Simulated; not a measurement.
# Single-point calculation of SnSe$_{2}$

System: SnSe$_{2}$ (P1, 3 atoms in the cell).
Method: DFT PBEsol, scalar-relativistic, plane waves, PAW, no spin polarisation.

The structure derives from an entry of the Crystallography Open Database. It belongs to a series of runs on one base structure; here: atom 2 (Se) moved by (+0.150, +0.300) A along [1 1 0] and z. Figures and captions count atoms from 1; the log counts them from 0 in places.

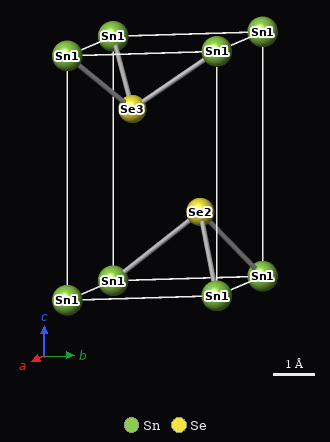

Figure 1. The structure as given in the input (ball-and-stick view of the cell of the calculation, seen slightly off an axis; atoms are numbered from 1 in the order of the input). Near neighbours in the crystal (not all of them lie inside the picture): Sn has 6 Se at 2.68 to 2.95 Å; Se has 3 Sn at 2.68 to 2.95 Å.

## Results in brief

```tsv
quantity	value
outcome	converged
space group (tolerance 0.01 Å)	P1 (1)
electrons treated	46
free energy	−16798.9660 eV
Fermi energy	8.484 eV
gap on the k-point mesh	none (metallic)
pressure	−1.81 GPa
largest force (length of the vector)	1.745 eV/Å
hardware	1 thread of Arm Neoverse N1, 54 GiB of memory available, shared host
wall time	26 s
peak memory	0.39 GiB
```

## The input
```yaml
crystal:
  lattice:
    - [3.8109987816, 0.0, 0.0]
    - [-1.9054993908, 3.3004217586, 0.0]
    - [0.0, 0.0, 6.137]
  atoms:
    - { symbol: Sn, position: [0.0, 0.0, 0.0] }
    - { symbol: Se, position: [0.377233442, 0.6988037767, 0.2988838195] }
    - { symbol: Se, position: [0.6666666667, 0.3333333333, 0.75] }
basis:
  ecutwfc: 420
kpoints:
  mp_grid: { grid: [6, 6, 4] }
hamiltonian:
  xc: pbesol
scf:
  occupations: { method: gaussian, width: 0.05 }
output:
  forces: true
  stress: true
  eigenvalues: true
```

Launched with:
```bash
dft run input.yaml --threads 1 --pin off --max-ram 2560MiB --backend cpu --events-out ev --progress --plain --runs-dir out
```

## Output
```
Engine: dft, aarch64-unknown-linux-gnu
Pseudopotentials: kind: paw
Pseudopotential: Sn, paw, valence charge 14, recommended cutoff 420 eV (normal), Sn.paw
Pseudopotential: Se, paw, valence charge 16, recommended cutoff 420 eV (normal), Se.paw
Functional definition: PBEsol
  exchange = pbesol_x
  correlation = pbesol_c
Crystal: 3 atoms, lattice volume = 77.191 Å³
Basis set: ecut = 420 eV, 1485 PW (Γ), exchange–correlation on 54×54×90 points (8 copies of the dense FFT grid, shifted against one another)
Bands: 28, of which v1, the nominal top of the filled ones, is band 23 counted from 1 (22 counted from 0)
Symmetry: 1 space group operations
Space group: P1 (ITA 1), of the structure as read, at distance tolerance 4.3e-5 Å
k-points: 76 of 144 (time reversal used)
Non-local potential: Sn, projectors of the file, l = 0: 2, l = 1: 2, l = 2: 2, l = 3: 2
Non-local potential: Se, projectors of the file, l = 0: 2, l = 1: 2, l = 2: 3, l = 3: 1
PAW form: soft (Blöchl's): semilocal exchange-correlation on the pseudo side does not see the compensation charge
PAW frozen core: Sn, regenerated for the run's functional, and the local potential with it (the file was generated under x = pbe(κ = 0.804, μ = 0.2195149727645171), c = pbe(β = 0.06672455060314922))
PAW frozen core: Se, regenerated for the run's functional, and the local potential with it (the file was generated under x = pbe(κ = 0.804, μ = 0.2195149727645171), c = pbe(β = 0.06672455060314922))
PAW one-centre angular grid: Sn, 590 points (default); XC on 64 Gauss nodes
PAW one-centre angular grid: Se, 590 points (default); XC on 64 Gauss nodes
Initial density: superposition of atomic densities (neutral atoms: chi_scale 0, normalization atom), corrected by the library's trained network
Initial wavefunctions: pseudopotential atomic-orbital guess
Functional: x = pbesol(κ = 0.804, μ = 0.12345679012345678), c = pbesol(β = 0.046)
SCF iter   1: F=—  HF=-16798.970835 eV  |F-HF|=—  |Δ(HF+E_count)|=         —  Δρ=2.53e-3  dr2=1.25e-2  ethr=1.77e-3  ⟨swp⟩=6.4  Hψ=9367  notcnv=0
preconditioner: auto → LDOS  [metal: Δε(μ)=0.031 eV  Ē_g=15.738 eV  σ=0.050 eV  W_gap=0.32  n_scr=22 (ndim 8)  ℏωp=21.6 eV  f_vac=0.034  D(μ)=0.70/eV (n_scr^D=2)  β→1.0]
SCF iter   2: F=—  HF=-16798.968912 eV  |F-HF|=—  |Δ(HF+E_count)|=   1.92e-3  Δρ=2.32e-3  dr2=1.10e-2  ethr=2.72e-5  ⟨swp⟩=2.5  Hψ=4557  notcnv=0  defer=67
SCF iter   3: F=—  HF=-16798.966013 eV  |F-HF|=—  |Δ(HF+E_count)|=   2.90e-3  Δρ=2.58e-4  dr2=9.19e-5  ethr=2.39e-5  ⟨swp⟩=3.0  Hψ=4116  notcnv=0  defer=67
SCF iter   4: F=—  HF=-16798.965996 eV  |F-HF|=—  |Δ(HF+E_count)|=   1.67e-5  Δρ=8.58e-5  dr2=1.01e-5  ethr=2.00e-7  ⟨swp⟩=2.0  Hψ=3815  notcnv=0  defer=67
SCF iter   5: F=—  HF=-16798.965994 eV  |F-HF|=—  |Δ(HF+E_count)|=   2.17e-6  Δρ=2.49e-5  dr2=6.32e-7  ethr=2.21e-8  ⟨swp⟩=2.6  Hψ=3704  notcnv=0  defer=67
SCF iter   6: F=-16798.965994 eV  HF=-16798.965994 eV  |F-HF|=1.19e-8  |Δ(HF+E_count)|=   2.43e-8  Δρ=7.33e-6  dr2=5.64e-8  ethr=2.17e-10  ⟨swp⟩=8.8  Hψ=10532  notcnv=0
SCF 1 converged in 6 iterations: F = -16798.965994 eV  dr2 = 5.64e-8
  greatest PAW one-centre occupation: 1.000 electrons in one spin orbital (limit 2), on the Se atom at site 2 (counted from 0), in its partial waves of l = 2
SCF converged after 6 iterations
Free energy (F): -16798.965994 eV
Harris-Foulkes:  -16798.965994 eV  (|F-HF|=1.19e-8)
Internal energy: -16798.964867 eV  (E = F + TS)
E sigma→0 (E₀):  -16798.965431 eV
Entropy (-TS):   -0.001128 eV (-0.376 meV/atom)
Fermi energy:    8.483676 eV
--- Per-component energies (eV) ---
  E_band       = -861.961952
  E_kinetic    = 423.075323
  E_local      = -5810.706659  (includes V_loc(G=0)·N_el)
  E_nonlocal   = -1214.321109
  E_hartree    = 2978.291220
  E_xc         = -583.997467
  E_vxc        = -290.920599  (∫ρ·V_xc dr)
  E_paw        = -7804.875619  (= ΣΔE_a)
  E_vpaw       = 74.325954  (= ΣTr[D̂ρ^β])
  E_aug_tail   = -0.001215  (compensation charges beyond the density's cutoff)
  E_ewald      = -4788.731083
  E_core_change = 2.301741  (= ΣΔE_core)
  E_smearing   = -0.001128  (= −TS)
  E_closure    = -0.000000  (closes the sum)
  Σ components = -16798.965994   (vs F -16798.965994, Δ=0.00e0)
--- Forces (eV/Å), atoms counted from 1 ---
  atom   1  Sn     0.10652794     0.06246171     1.74096260
  atom   2  Se    -0.15895066    -0.12581558    -1.49065210
  atom   3  Se     0.05244298     0.06336363    -0.25033418
  max |Σ_I F_I| component: 2.37e-5 eV/Å
--- Stress (GPa, compression-positive) ---
       -0.574544      -0.003620      -0.488754
       -0.003620      -0.501907      -0.356797
       -0.488754      -0.356797      -4.358177
  P = ⅓ Tr σ = -1.8115 GPa (-18.115 kbar)
--- Band table (eV; the first three rows and the last of 76) ---
  k-point 0: bands = ["-39.2152", "-39.2141", "-39.2062", "-39.1978", "-39.1956", "-38.5900", "-38.5858", "-38.5677", "-38.5476", "-38.5448", "-13.1382", "-13.1362", "-13.0948", "-13.0847", "-13.0832", "-5.8221", "-3.8975", "1.3990", "7.1960", "7.2197", "7.8197", "8.1908", "8.4423", "8.6940", "11.3239", "12.5173", "12.8735", "15.7927"]
  k-point 1: bands = ["-39.2152", "-39.2141", "-39.2062", "-39.1978", "-39.1956", "-38.5900", "-38.5858", "-38.5678", "-38.5476", "-38.5448", "-13.1382", "-13.1362", "-13.0947", "-13.0847", "-13.0832", "-5.7265", "-4.1188", "1.8863", "6.4615", "7.1788", "7.2139", "8.2342", "8.4846", "9.7806", "11.3371", "12.3571", "12.6673", "15.4775"]
  k-point 2: bands = ["-39.2152", "-39.2141", "-39.2062", "-39.1978", "-39.1956", "-38.5900", "-38.5858", "-38.5678", "-38.5476", "-38.5448", "-13.1382", "-13.1362", "-13.0947", "-13.0847", "-13.0832", "-5.6060", "-4.3534", "2.5157", "5.4576", "7.1573", "7.2082", "8.3033", "8.5308", "10.3775", "11.3132", "12.2070", "12.4765", "15.0735"]
  k-point 75: bands = ["-39.2147", "-39.2141", "-39.2063", "-39.1979", "-39.1952", "-38.5900", "-38.5856", "-38.5678", "-38.5475", "-38.5443", "-13.1801", "-13.1101", "-13.1079", "-13.0740", "-13.0593", "-4.3333", "-3.4368", "0.8100", "3.2741", "5.8087", "6.1206", "7.0754", "7.4939", "8.4478", "11.4732", "12.3955", "13.5449", "14.2937"]
```

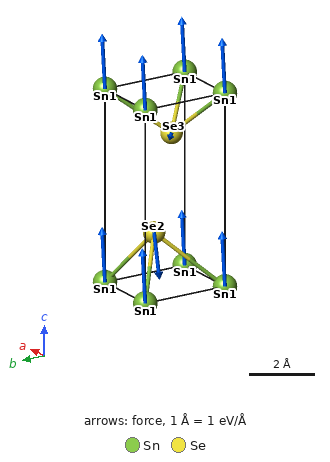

Figure 2. Forces on the atoms as blue arrows (ball-and-stick view of the cell of the calculation, seen at an oblique angle; atoms are numbered from 1 in the order of the input). The largest act on Sn1 (1.75 eV/Å); Se2 (1.50 eV/Å). The geometry is not a stationary point of this energy.
